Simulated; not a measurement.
# Meshes and cutoff for the phonons of AlAs (F-43m)

How do the frequencies of AlAs (F-43m) move with q mesh, k mesh and cutoff?

Program: an electronic-structure code. Level of theory: DFT PBE, scalar-relativistic, plane waves, PAW. Results are calculated unless marked as measured.

## 1. Starting point

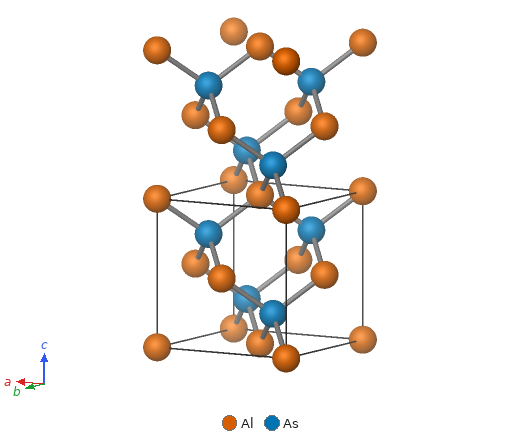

The starting structure, seen from a free direction (aluminium orange, arsenic blue). 1×1×2 cells are drawn. This picture shows the conventional cell, with its axes. Bonds to atoms that aren't drawn are left out. Some periodic images of atoms are drawn too.

## 2. Relaxing to small forces for the phonons

Phonons need a cell at rest on their own settings, so the relaxation is repeated with tight tolerances on forces and stress, using the mesh and the filling of the phonon run that follows.

The input, input.yaml:

```yaml
crystal:
  lattice:
    - [0.0, 2.863806609, 2.863806609]
    - [2.863806609, 0.0, 2.863806609]
    - [2.863806609, 2.863806609, 0.0]
  atoms:
    - { symbol: Al, position: [0.0, 0.0, 0.0] }
    - { symbol: As, position: [0.25, 0.25, 0.25] }
kpoints:
  mp_grid: { grid: [8, 8, 8] }
hamiltonian:
  xc: pbe
scf:
  occupations: { method: fixed }
output:
  forces: true
  stress: true
  eigenvalues: true
relax:
  adjacent_minimum: "off"
  f_tol: 0.001
  max_steps: 60
  cell: { stress_tol: 0.01 }
```

Command:

```bash
> dft run input.yaml --threads 4 --pin off --max-ram 7168MiB --backend cpu --events-out ev --progress --plain --runs-dir out
```

Numbers of over 12 decimals in the logs are rounded to 6 here.

What it wrote:

```text
Engine: dft, aarch64-unknown-linux-gnu
Pseudopotentials: kind: paw
Pseudopotential: Al, paw, valence charge 3, recommended cutoff 420 eV (normal), Al.paw
Pseudopotential: As, paw, valence charge 15, recommended cutoff 420 eV (normal), As.paw
Functional definition: PBE
  parameter kappa = 0.804
  parameter beta = 0.066725
  exchange = pbe_x(kappa = kappa, mu = beta*pi^2/3)
[...]
--- Relaxed structure (2 steps of the walk, 2 accepted, 1 SCFs on fresh bases) ---
  F+E_penalty+E_count = -5394.61445521 eV   max|allowed force component| = 9.252e-18 eV/Å   (the final SCF, on the basis selected at the relaxed cell)
  cell:  # Å, volume = 46.9923 Å³
    - [0, 2.864171, 2.864171]
    - [2.864171, 0, 2.864171]
    - [2.864171, 2.864171, 0]
  atoms:
    - { symbol: Al, position: [0, 0, 0] }
    - { symbol: As, position: [0.25, 0.25, 0.25] }
[key lines of the parts left out:]
SCF converged after 6 iterations
Free energy (F): -5394.614455 eV
Fermi energy:    5.983970 eV
P = ⅓ Tr σ = 0.0030 GPa (0.030 kbar)
```

Run time: 1.8 s. Hardware: 4 threads of Arm Neoverse V1, shared host; peak memory 0.34 GiB; 6.3 s of CPU time.

Little changed from the start: no atom moved by 0.005 Å and no cell edge by 0.1 %.

This step gave:

```
pressure           : 0.002955 GPa
gap on the k-mesh  : 1.504 eV
volume per atom    : 23.50 Å³
direct gap on mesh : 1.775 eV
```

The forces vanish by symmetry and the pressure is 0.003 GPa, within the tolerances set. The cell now holds 23.50 Å³/atom.

## 3. Phonons on a q mesh

Stability and thermal properties need the whole zone. Linear response on a 4×4×4 q mesh gives force constants as far as a supercell of that size would, and the tensors from the zone-centre run are typed in so that the long-range dipole term is interpolated apart.

The input, input.yaml:

```yaml
crystal:
  lattice:
    - [0.0, 2.8641712014, 2.8641712014]
    - [2.8641712014, 0.0, 2.8641712014]
    - [2.8641712014, 2.8641712014, 0.0]
  atoms:
    - { symbol: Al, position: [0.0, 0.0, 0.0] }
    - { symbol: As, position: [0.25, 0.25, 0.25] }
kpoints:
  mp_grid: { grid: [8, 8, 8] }
hamiltonian:
  xc: pbe
scf:
  occupations: { method: fixed }
output:
  eigenvalues: true
phonons:
  method: dfpt
  qmesh: [4, 4, 4]
  temperatures: { t_max: 1000, t_step: 50 }
  qpath:
    path:
      - [[0.0, 0.0, 0.0], [-0.5, -0.5, 0.0], [-0.375, -0.375, 0.25]]
      - [[-0.375, 0.0, 0.375], [0.0, 0.0, 0.0], [0.0, 0.0, 0.5], [-0.5, -0.25, 0.25], [-0.5, -0.5, 0.0]]
    npoints: 10
  non_analytic_term:
    high_frequency_dielectric_tensor: [[9.4998, 0.0, 0.0], [0.0, 9.4998, 0.0], [0.0, 0.0, 9.4998]]
    born_effective_charges:
      - { species: Al, tensor: [[2.1621, 0.0, 0.0], [0.0, 2.1621, 0.0], [0.0, 0.0, 2.1621]] }
      - { species: As, tensor: [[-2.1621, 0.0, 0.0], [0.0, -2.1621, 0.0], [0.0, 0.0, -2.1621]] }
    source: "zone-centre run at this cell"
```

What it wrote:

```text
Warning: phonons: the dynamical matrix that this run interpolates holds no multipole term above the dipole-dipole one, and a site of this crystal is no centre of inversion, so its interpolated transverse optical and acoustic branches and sound speeds can stay off near Gamma, and the density of states and the thermodynamics with them. What a run solves at a wave vector of phonons.qpoints, Gamma apart, where the deck admits one, is free of this, and under fd what a larger phonons.supercell samples
[...]
Crystal: 2 atoms, lattice volume = 46.992 Å³
Basis set: ecut = 420 eV, 941 PW (Γ), exchange–correlation on 60×60×60 points (8 copies of the dense FFT grid, shifted against one another)
Bands: 13, of which v1, the nominal top of the filled ones, is band 9 counted from 1 (8 counted from 0)
Symmetry: 24 space group operations
k-points: 29 of 512 (time reversal used)
[...]
SCF iter   1: F=—  HF=-5394.615377 eV  |F-HF|=—  |Δ(HF+E_count)|=         —  Δρ=1.78e-3  dr2=2.80e-3  ethr=1.77e-3  ⟨swp⟩=4.8  Hψ=1948  notcnv=0  defer=50
[...]
SCF iter   7: F=-5394.614455 eV  HF=-5394.614455 eV  |F-HF|=3.64e-12  |Δ(HF+E_count)|=   1.06e-9  Δρ=1.69e-7  dr2=5.67e-12  ethr=1.00e-12  ⟨swp⟩=5.2  Hψ=2174  notcnv=0
SCF 1 converged in 7 iterations: F = -5394.614455 eV  dr2 = 5.67e-12
[...]
NSCF: frozen V_eff on 29 k-points
[...]
DFPT response loops at q = (0, 0, 0) (fractional): preconditioner auto → none (the input reference at scf.mixing.eps_inf says where Resta's filter doesn't serve); β = 0.50; Broyden in place of MSR1
[...]
SCF converged after 7 iterations
Free energy (F): -5394.614455 eV
[...]
Internal energy: -5394.614455 eV  (E = F + TS)
E sigma→0 (E₀):  -5394.614455 eV
Fermi energy:    5.983970 eV
[...]
--- Band table (eV; the first three rows and the last of 29) ---
  k-point 0: bands = [... 5 lower, -5.6845, 5.9840, 5.9840, 5.9840, 7.7593, 10.2254, 10.2254, 10.2254]
  k-point 1: bands = [... 5 lower, -5.5388, 4.5616, 5.8294, 5.8294, 8.5636, 10.4976, 10.4976, 10.5768]
  k-point 2: bands = [... 5 lower, -5.1363, 2.6664, 5.5229, 5.5229, 8.4557, 10.8410, 10.8410, 12.2310]
  k-point 28: bands = [... 5 lower, -3.8067, 1.0010, 2.9482, 3.2868, 10.3003, 11.4482, 11.5679, 12.0097]
--- Phonons (Γ-DFPT): 2 representative perturbations + reference (Σ response iterations 6) ---
  ASR residual: 1.577e-4 → 0.000e0 eV/Å²; symmetrization residual: 1.437e-6 eV/Å²
  ASR residual per site (eV/Å²): 4.79e-6 1.58e-4
  Γ frequencies (cm⁻¹): 0.00 0.00 0.00 345.51 345.51 345.51
--- Phonons (arbitrary-q DFPT): 8 irreducible q on the 4×4×4 mesh ---
  q = [0.0000, 0.0000, 0.0000] (star 1, of the zone-centre solve; hermiticity 3.30e-7, symmetrization 1.53e-12): -0.00 -0.00 -0.00 345.51 345.51 345.51
  q = [0.0000, 0.0000, 0.2500] (star 8, 2 solved perturbations on 288 of 512 k-point pairs; hermiticity 2.88e-7, symmetrization 6.00e-13): 59.94 59.94 141.66 336.11 336.11 369.63
[...]
q = [0.0000, 0.2500, 0.2500] (star 6, 4 solved perturbations in 528 linear systems a pass and spin channel, the states on 164 of 512 k-point pairs; hermiticity 5.02e-7, symmetrization 7.68e-13): 82.49 82.49 143.54 323.55 323.55 378.67
[...]
sum rule: each row above includes the acoustic sum rule's correction from the zone centre's row sums; it moved no ω² by more than (0.76 cm⁻¹)²
  mesh force constants: q→R imaginary residual 1.84e-18; ASR residual 1.577e-4 → 0.000e0 eV/Å²; symmetrization residual 3.997e-15 eV/Å²
  interpolated dispersion: 63 rows × 6 modes
  density of states and harmonic sums: on the 20×20×20 q-mesh, interpolated from the force constants of a 4×4×4 supercell (with the dipole–dipole term of supplied tensors)
  largest difference from the sums on the solved wave vectors: F 1.06e-2 eV, S 1.46e-5 and C_V 4.00e-6 eV/K
  zero-point energy: 0.084988 eV/cell   skipped modes (ω ≤ 0): 3   left out of the sums: 6.25e-5 of the cell's modes: C_V's classical limit lies that fraction below 3 k_B per atom; for a crystal, a wire or a layer, F and S can be off by more, and a phonons.interpolated_qmesh denser along its periods is the remedy for the sampling
```

Elapsed: 71 s, on 4 threads; peak memory 1 GiB; 4.6 min of CPU time.

This step gave:

```
sum-rule residual before enforcement                       : 1.58e-4 eV/Å²
lowest frequency on the path                               : 0 cm⁻¹
point group                                                : -43m
highest frequency on the path or at a solved wavevector    : 381.3 cm⁻¹
mean frequency                                             : 228.5 cm⁻¹
Debye temperature (second moment)                          : 472 K
logarithmic mean frequency                                 : 195.9 cm⁻¹
highest optical mode at the zone centre (no LO-TO term)    : 345.5 cm⁻¹
lowest optical zone-centre mode                            : 345.5 cm⁻¹
lowest mode on the q mesh (acoustic modes at Γ apart)      : 59.94 cm⁻¹
zero-point energy per atom                                 : 42.49 meV
heat capacity at 300 K                                     : 22.18 J/(mol atoms K)
vibrational entropy at 300 K                               : 27.96 J/(mol atoms K)
edges of the widest gap between branches, on path and mesh : 206.7, 311.2 cm⁻¹
```

Frequencies (cm⁻¹) solved at each irreducible wavevector; negative means imaginary. Frequencies by wavevector, by row:

| q in reciprocal lattice units | star | mode 1 | mode 2 | mode 3 | mode 4 | mode 5 | mode 6 |
| --- | --- | --- | --- | --- | --- | --- | --- |
| 0 0 0 | 1 | 0 | 0 | 0 | 345.5 | 345.5 | 345.5 |
| 0 0 0.25 | 8 | 59.9 | 59.9 | 141.7 | 336.1 | 336.1 | 369.6 |
| 0 0 -0.5 | 4 | 73.3 | 73.3 | 204.4 | 333.1 | 333.1 | 353.6 |
| 0 0.25 0.25 | 6 | 82.5 | 82.5 | 143.5 | 323.6 | 323.6 | 378.7 |
| 0 0.25 -0.5 | 24 | 92.6 | 123.9 | 185.6 | 320.2 | 320.4 | 350.2 |
| 0 0.25 -0.25 | 12 | 86.1 | 122.8 | 171.3 | 323.2 | 326.3 | 345.8 |
| 0 -0.5 -0.5 | 3 | 97.9 | 97.9 | 206.7 | 314.9 | 314.9 | 375.9 |
| 0.25 -0.5 -0.25 | 6 | 123.2 | 130.6 | 187.9 | 319.3 | 324.3 | 324.7 |

Interpolated from a 4×4×4 q mesh, with the LO-TO term (at Γ the limit along the path; where Γ stands inside the path, tables give the limit on arrival). The phonon branches at the labelled points (cm⁻¹):

```csv
point,branch 1,branch 2,branch 3,branch 4,branch 5,branch 6
Γ,0,0,0,346,346,381
X,98,98,207,315,315,376
U,100,131,193,312,318,350
jump to K,100,131,193,312,318,350
Γ,0,0,0,346,346,381
L,73,73,204,333,333,354
W,123,131,188,319,324,325
X,98,98,207,315,315,376
```

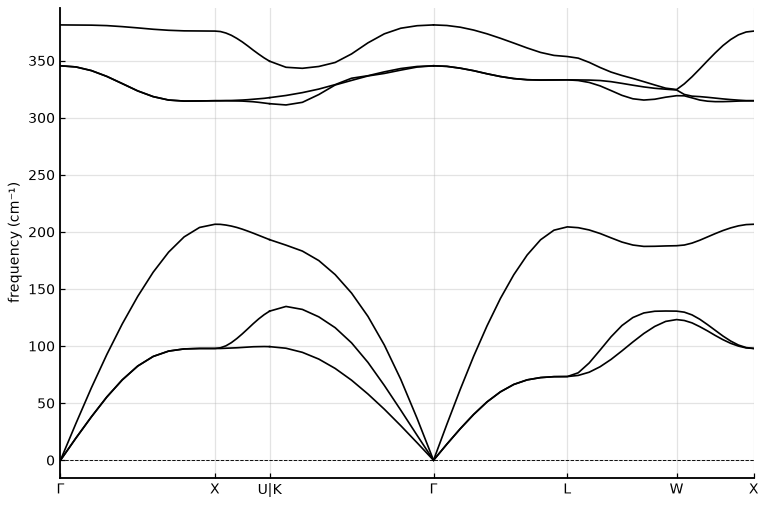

Phonon branches along the path.

Symmetry leaves 8 wavevectors to solve. The lowest mode among them, the acoustic zeros apart, lies at q = (0, 0, 0.25) and is real, 59.9 cm⁻¹.

## 4. Another q mesh, q mesh 2×2×2

The q mesh is changed to 2×2×2, to see how far the force constants must reach.

Edit input.yaml of step 3 so:

```diff
@@ -18,3 +18,3 @@
   method: dfpt
-  qmesh: [4, 4, 4]
+  qmesh: [2, 2, 2]
   temperatures: { t_max: 1000, t_step: 50 }
```

What it wrote:

```text
[...]
Crystal: 2 atoms, lattice volume = 46.992 Å³
Basis set: ecut = 420 eV, 941 PW (Γ), exchange–correlation on 60×60×60 points (8 copies of the dense FFT grid, shifted against one another)
Bands: 13, of which v1, the nominal top of the filled ones, is band 9 counted from 1 (8 counted from 0)
Symmetry: 24 space group operations
k-points: 29 of 512 (time reversal used)
[...]
SCF iter   1: F=—  HF=-5394.615377 eV  |F-HF|=—  |Δ(HF+E_count)|=         —  Δρ=1.78e-3  dr2=2.80e-3  ethr=1.77e-3  ⟨swp⟩=4.8  Hψ=1948  notcnv=0  defer=50
[...]
SCF iter   7: F=-5394.614455 eV  HF=-5394.614455 eV  |F-HF|=3.64e-12  |Δ(HF+E_count)|=   1.06e-9  Δρ=1.69e-7  dr2=5.67e-12  ethr=1.00e-12  ⟨swp⟩=5.2  Hψ=2174  notcnv=0
SCF 1 converged in 7 iterations: F = -5394.614455 eV  dr2 = 5.67e-12
[...]
SCF converged after 7 iterations
Free energy (F): -5394.614455 eV
[...]
Internal energy: -5394.614455 eV  (E = F + TS)
E sigma→0 (E₀):  -5394.614455 eV
Fermi energy:    5.983970 eV
[...]
--- Band table (eV; the first three rows and the last of 29) ---
  k-point 0: bands = [... 5 lower, -5.6845, 5.9840, 5.9840, 5.9840, 7.7593, 10.2254, 10.2254, 10.2254]
  k-point 1: bands = [... 5 lower, -5.5388, 4.5616, 5.8294, 5.8294, 8.5636, 10.4976, 10.4976, 10.5768]
  k-point 2: bands = [... 5 lower, -5.1363, 2.6664, 5.5229, 5.5229, 8.4557, 10.8410, 10.8410, 12.2310]
  k-point 28: bands = [... 5 lower, -3.8067, 1.0010, 2.9482, 3.2868, 10.3003, 11.4482, 11.5679, 12.0097]
[...]
ASR residual: 1.577e-4 → 0.000e0 eV/Å²; symmetrization residual: 1.437e-6 eV/Å²
  ASR residual per site (eV/Å²): 4.79e-6 1.58e-4
  Γ frequencies (cm⁻¹): 0.00 0.00 0.00 345.51 345.51 345.51
--- Phonons (arbitrary-q DFPT): 3 irreducible q on the 2×2×2 mesh ---
[...]
interpolated dispersion: 63 rows × 6 modes
[...]
```

Elapsed: 13 s, on 4 threads; peak memory 0.58 GiB.

This step gave:

```
mean frequency                                             : 230.2 cm⁻¹
Debye temperature (second moment)                          : 479 K
logarithmic mean frequency                                 : 193.5 cm⁻¹
lowest mode on the q mesh (acoustic modes at Γ apart)      : 73.31 cm⁻¹
zero-point energy per atom                                 : 42.81 meV
heat capacity at 300 K                                     : 22.12 J/(mol atoms K)
vibrational entropy at 300 K                               : 28.31 J/(mol atoms K)
edges of the widest gap between branches, on path and mesh : 206.7, 314.9 cm⁻¹
```

Frequencies (cm⁻¹) solved at each irreducible wavevector; negative means imaginary. Frequencies by wavevector, by row:

```csv
q in reciprocal lattice units,star,mode 1,mode 2,mode 3,mode 4,mode 5,mode 6
0 0 0,1,0,0,0,345.5,345.5,345.5
0 0 -0.5,4,73.3,73.3,204.4,333.1,333.1,353.6
0 -0.5 -0.5,3,97.9,97.9,206.7,314.9,314.9,375.9
```

Interpolated from a 2×2×2 q mesh, rough between the solved points, with the LO-TO term (at Γ the limit along the path; where Γ stands inside the path, tables give the limit on arrival). Phonon branches along the path, in cm⁻¹:

```
    point  branch 1  branch 2  branch 3  branch 4  branch 5  branch 6
        Γ         0         0         0       346       346       381
        X        98        98       207       315       315       376
        U        92       140       197       320       321       360
jump to K        92       140       197       320       321       360
        Γ         0         0         0       346       346       381
        L        73        73       204       333       333       354
        W       117       132       195       317       328       353
        X        98        98       207       315       315       376
```

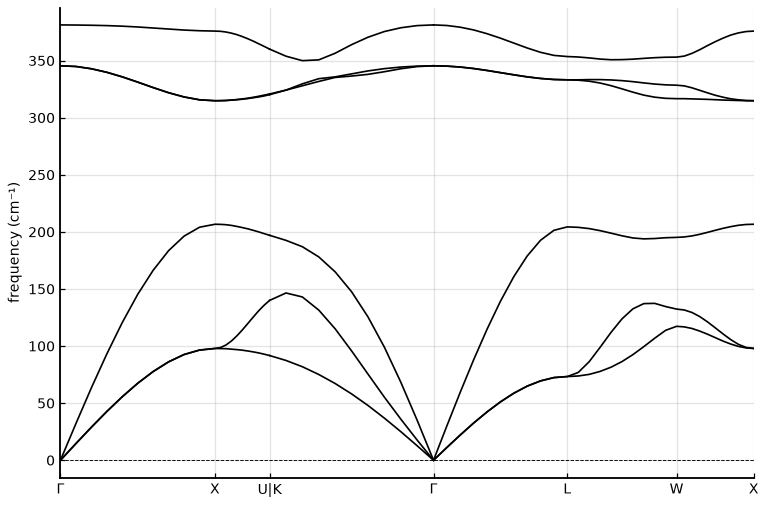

Phonon branches along the path.

The mean frequency is 230.2 cm⁻¹, +1.7 cm⁻¹ against the base run.

On this path the spectrum ends at 381 cm⁻¹ (at Γ). No branch goes imaginary on this path.

## 5. Another q mesh, k-mesh 9×9×9, q mesh 3×3×3

The q mesh is changed to 3×3×3, to see how far the force constants must reach; the k mesh is 9×9×9, against 8×8×8 in the base run, so that the q mesh divides it.

Edit input.yaml of step 4 so:

```diff
@@ -9,3 +9,3 @@
 kpoints:
-  mp_grid: { grid: [8, 8, 8] }
+  mp_grid: { grid: [9, 9, 9] }
 hamiltonian:
@@ -18,3 +18,3 @@
   method: dfpt
-  qmesh: [2, 2, 2]
+  qmesh: [3, 3, 3]
   temperatures: { t_max: 1000, t_step: 50 }
```

What it wrote:

```text
[...]
Crystal: 2 atoms, lattice volume = 46.992 Å³
Basis set: ecut = 420 eV, 941 PW (Γ), exchange–correlation on 60×60×60 points (8 copies of the dense FFT grid, shifted against one another)
Bands: 13, of which v1, the nominal top of the filled ones, is band 9 counted from 1 (8 counted from 0)
Symmetry: 24 space group operations
k-points: 35 of 729 (time reversal used)
[...]
k-point 34: bands = [... 5 lower, -3.8564, 1.0167, 2.8993, 3.5357, 10.0856, 11.0638, 11.3774, 13.0482]
[...]
ASR residual: 9.822e-5 → 0.000e0 eV/Å²; symmetrization residual: 2.529e-6 eV/Å²
  ASR residual per site (eV/Å²): 4.09e-6 9.82e-5
  Γ frequencies (cm⁻¹): 0.00 0.00 0.00 345.49 345.49 345.49
--- Phonons (arbitrary-q DFPT): 4 irreducible q on the 3×3×3 mesh ---
[...]
interpolated dispersion: 63 rows × 6 modes
[...]
[key lines of the parts left out:]
SCF converged after 7 iterations
Free energy (F): -5394.615445 eV
Fermi energy:    5.983328 eV
```

It took 45 s on 4 threads; peak memory 0.89 GiB; 2.9 min of CPU time.

The mean frequency is 228.6 cm⁻¹, +0.1 cm⁻¹ against the base run, whose k mesh differs too.

## 6. Another q mesh, k-mesh 12×12×12, q mesh 6×6×6

The q mesh is changed to 6×6×6, to see how far the force constants must reach; the k mesh is 12×12×12, against 8×8×8 in the base run, so that the q mesh divides it.

Edit input.yaml of step 5 so:

```diff
@@ -9,3 +9,3 @@
 kpoints:
-  mp_grid: { grid: [9, 9, 9] }
+  mp_grid: { grid: [12, 12, 12] }
 hamiltonian:
@@ -18,3 +18,3 @@
   method: dfpt
-  qmesh: [3, 3, 3]
+  qmesh: [6, 6, 6]
   temperatures: { t_max: 1000, t_step: 50 }
```

What it wrote:

```text
[...]
Crystal: 2 atoms, lattice volume = 46.992 Å³
Basis set: ecut = 420 eV, 941 PW (Γ), exchange–correlation on 60×60×60 points (8 copies of the dense FFT grid, shifted against one another)
Bands: 13, of which v1, the nominal top of the filled ones, is band 9 counted from 1 (8 counted from 0)
Symmetry: 24 space group operations
k-points: 72 of 1728 (time reversal used)
[...]
k-point 71: bands = [... 5 lower, -3.8082, 1.0005, 2.9474, 3.2861, 10.2996, 11.4475, 11.5675, 12.0092]
[...]
ASR residual: 8.191e-6 → 0.000e0 eV/Å²; symmetrization residual: 4.759e-6 eV/Å²
  ASR residual per site (eV/Å²): 8.19e-6 7.83e-6
  Γ frequencies (cm⁻¹): 0.00 0.00 0.00 345.47 345.47 345.47
--- Phonons (arbitrary-q DFPT): 16 irreducible q on the 6×6×6 mesh ---
[...]
interpolated dispersion: 63 rows × 6 modes
[...]
[key lines of the parts left out:]
SCF converged after 8 iterations
Free energy (F): -5394.616054 eV
Fermi energy:    5.982864 eV
```

Elapsed: 12 min, on 4 threads; peak memory 2.4 GiB; 47 min of CPU time.

Frequencies (cm⁻¹) solved at each irreducible wavevector; negative means imaginary. Frequencies by wavevector, by row:

| q in reciprocal lattice units | star | mode 1 | mode 2 | mode 3 | mode 4 | mode 5 | mode 6 |
| --- | --- | --- | --- | --- | --- | --- | --- |
| 0 0 0 | 1 | 0 | 0 | 0 | 345.5 | 345.5 | 345.5 |
| 0 0 0.1667 | 8 | 45.9 | 45.9 | 99.3 | 339.6 | 339.6 | 375.9 |
| 0 0 0.3333 | 8 | 68.2 | 68.2 | 175.1 | 334.1 | 334.1 | 362 |
| 0 0 -0.5 | 4 | 73.4 | 73.4 | 204.4 | 333.2 | 333.2 | 353.4 |
| 0 0.1667 0.1667 | 6 | 63.6 | 63.6 | 100.4 | 332.1 | 332.1 | 380 |
| 0 0.1667 0.3333 | 24 | 80.3 | 93.5 | 153.4 | 325.7 | 327 | 365.4 |
| 0 0.1667 -0.5 | 24 | 85.7 | 109.2 | 190.4 | 325.4 | 326 | 346.4 |
| 0 0.1667 -0.3333 | 24 | 83.2 | 109.2 | 181.7 | 326.2 | 327.9 | 346.2 |
| 0 0.1667 -0.1667 | 12 | 66.4 | 92 | 135 | 329.7 | 334.5 | 362.2 |
| 0 0.3333 0.3333 | 6 | 92.6 | 92.6 | 177.5 | 318.1 | 318.1 | 376.9 |
| 0 0.3333 -0.5 | 24 | 96.3 | 118.8 | 192.7 | 316.9 | 317.6 | 358.7 |
| 0 0.3333 -0.3333 | 12 | 95.6 | 137.6 | 188.7 | 315.5 | 319.7 | 343.7 |
| 0 -0.5 -0.5 | 3 | 97.9 | 97.9 | 206.8 | 314.9 | 314.9 | 375.7 |
| 0.1667 0.3333 -0.5 | 24 | 101.8 | 117 | 174.9 | 318.4 | 325.8 | 347.3 |
| 0.1667 0.3333 -0.3333 | 24 | 108.1 | 130.3 | 187.2 | 316.1 | 326.4 | 333.4 |
| 0.1667 -0.5 -0.3333 | 12 | 116.6 | 122.5 | 193 | 317.9 | 318.4 | 341 |

The mean frequency is 228.4 cm⁻¹, -0.1 cm⁻¹ against the base run, whose k mesh differs too.

(Part 1 of 4 ends here.)

[Logs are printed without paths, hosts, clocks, repeated set-up lines and the standing remarks that a program may print on its own settings, such as how far it seeks lower states.]

[Hosts, paths, dates, database ids (printed as entryN), source tags and the programs' standing remarks are cut or masked in the printed files.]
